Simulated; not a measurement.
# Run report: C₂H₉FSi, single-point calculation

The run: single-point calculation of C₂H₉FSi. Method and program: RKS PBE0-D4/def2-TZVPP.

The geometry is the product side of a reaction. The reaction was set up to form Si1–C7 and F2–H6 and to break Si1–F2 and H6–C7 (atoms counted from 1 in the order of the input); sticks are drawn by distance alone. The geometry comes from this level: PBE0-D4/def2-TZVP.

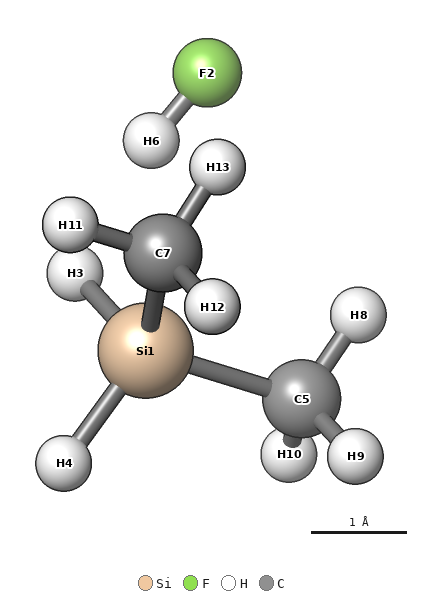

*The input geometry (ball-and-stick view, seen at a tilt; atoms are numbered from 1 in the order of the input).*

Bond lengths as drawn: C–H 1.09 Å, C–Si 1.87 Å, F–H 0.93 Å and H–Si 1.49 to 1.51 Å.

**Input file**
```yaml
crystal:
  periodic: [false, false, false]
  atoms:
    - {symbol: Si, position_ang: [-0.655705, -0.066773, -0.454259]}
    - {symbol: F, position_ang: [2.674563, -0.060171, -0.901801]}
    - {symbol: H, position_ang: [0.220037, -0.208233, -1.673308]}
    - {symbol: H, position_ang: [-2.048869, -0.146434, -0.972500]}
    - {symbol: C, position_ang: [-0.291032, -1.484381, 0.702084]}
    - {symbol: H, position_ang: [1.837347, -0.126978, -1.302458]}
    - {symbol: C, position_ang: [-0.325284, 1.597685, 0.320344]}
    - {symbol: H, position_ang: [0.754461, -1.459281, 1.018698]}
    - {symbol: H, position_ang: [-0.919427, -1.425941, 1.594292]}
    - {symbol: H, position_ang: [-0.478428, -2.445844, 0.219129]}
    - {symbol: H, position_ang: [-0.529605, 2.407723, -0.383132]}
    - {symbol: H, position_ang: [-0.956756, 1.746235, 1.199826]}
    - {symbol: H, position_ang: [0.718999, 1.672393, 0.633084]}
basis:
  gaussian: {orbitals: def2-TZVPP}
hamiltonian: {xc: pbe0, dispersion: d4}
output: {orbitals: {seedname: orbitals}}
```

Run as:
```bash
dft run in.yaml --threads 4 --pin off --events-out ev --progress --plain --max-ram 9574MiB
```

**The program's output**
```
Functional definition: PBE0
  name "PBE0"
  cite "Adamo & Barone, J. Chem. Phys. 110, 6158 (1999) doi:10.1063/1.478522"
  cite "Perdew, Burke & Ernzerhof, Phys. Rev. Lett. 77, 3865 (1996) doi:10.1103/PhysRevLett.77.3865"
  parent pbe
  parameter a = 0.25
  parameter kappa = 0.804
  parameter beta = 0.06672455060314922
  exchange = (1 - a)*pbe_x(kappa = kappa, mu = beta*pi^2/3) + a*exact_x
  correlation = pbe_c(beta = beta)
1338 factors; their error is unknown
mean field evaluation 1: about -12799.4350 eV, gradient 7.1e1 eV
mean field evaluation 2: about -12795.2928 eV, gradient 8.0e1 eV
mean field evaluation 4: about -12809.6242 eV, gradient 3.4e0 eV
mean field evaluation 8: about -12809.6631 eV, gradient 5.0e-2 eV
mean field -12809.66309713 eV, -470.7464361182 hartree, gradient 6.3e-5 eV, S^2 0.000000; 0 other end points of the search recorded, 0 dependent functions left out
reference -12809.66312889 eV, -470.7464372851 hartree; 22, 22 occupied and 239, 239 virtual orbitals, 1338 factors
Total energy: -12809.83858841 eV, -470.7528853036 hartree
```

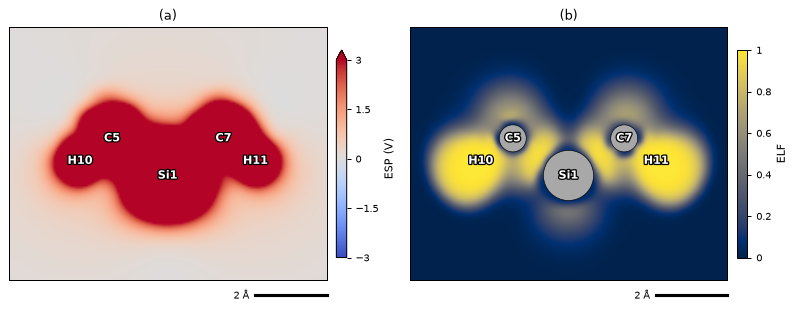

*(a) electrostatic potential; (b) electron localisation function on the plane of atoms Si1, C7 and H11. Grey discs, where drawn, cover atomic cores.*

C–Si (1.87 Å): the ELF peaks at about 0.95 between the atoms, which marks a shared electron pair. C–H (1.09 Å): the ELF climbs to about 1 towards the hydrogen, as it does in any bond to H; a covalent bond by its length. The potential has no marked negative region in this plane.

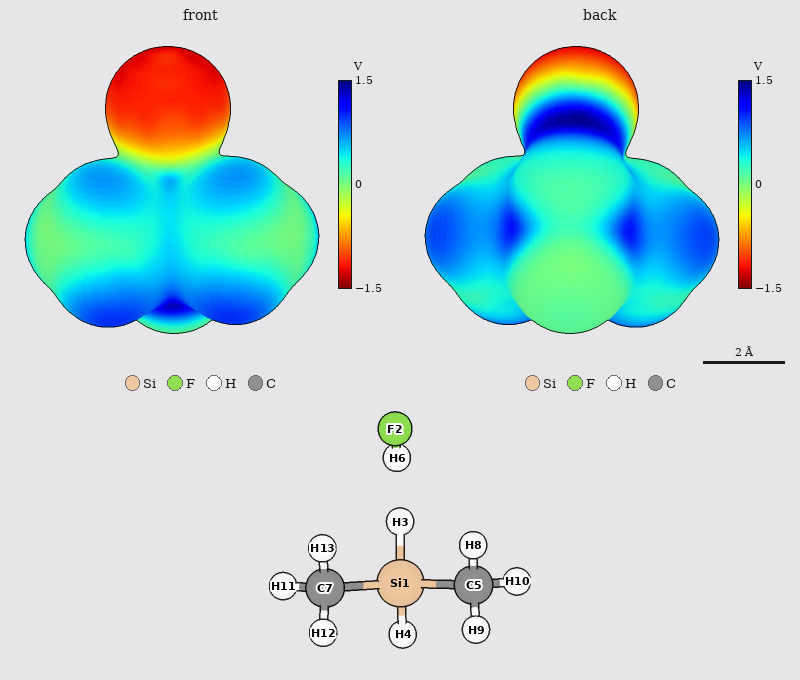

*The electrostatic potential painted on the density surface at 0.002 e/bohr³, seen face on and from behind; the colour scale runs from red (negative) to blue (positive). The bare structure is drawn below in the same view.*

A positive charge is drawn to the negative regions and a negative charge to the positive ones.

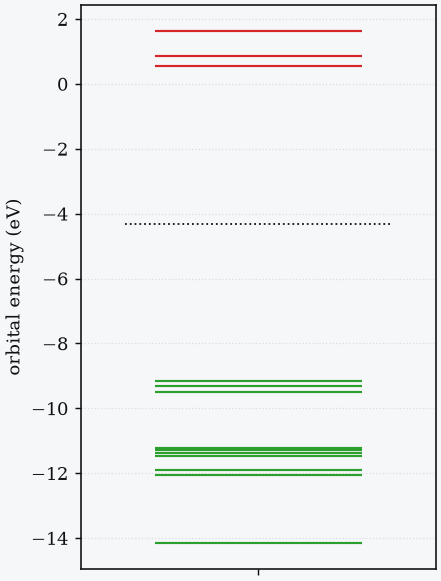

*Orbital energies near the frontier; the dotted line parts filled from empty levels, and levels within 0.02 eV of each other stand side by side.*

Highest filled −9.17 eV, lowest empty 0.56 eV, 9.73 eV apart.

**Summary**

| quantity | value |
| --- | --- |
| outcome | converged |
| total energy | −12809.8386 eV |
| mean-field energy | −12809.6631 eV |
| dispersion energy | −0.1755 eV |
| SCF solution under orbital rotations | stable |
| HOMO | −9.17 eV |
| LUMO | 0.56 eV |
| hardware | 4 threads of Intel Xeon @ 2.50GHz, 180 GiB of memory available, shared host |
| wall time | 7.5 s (CPU time 17 s) |
| peak memory | 0.58 GiB |
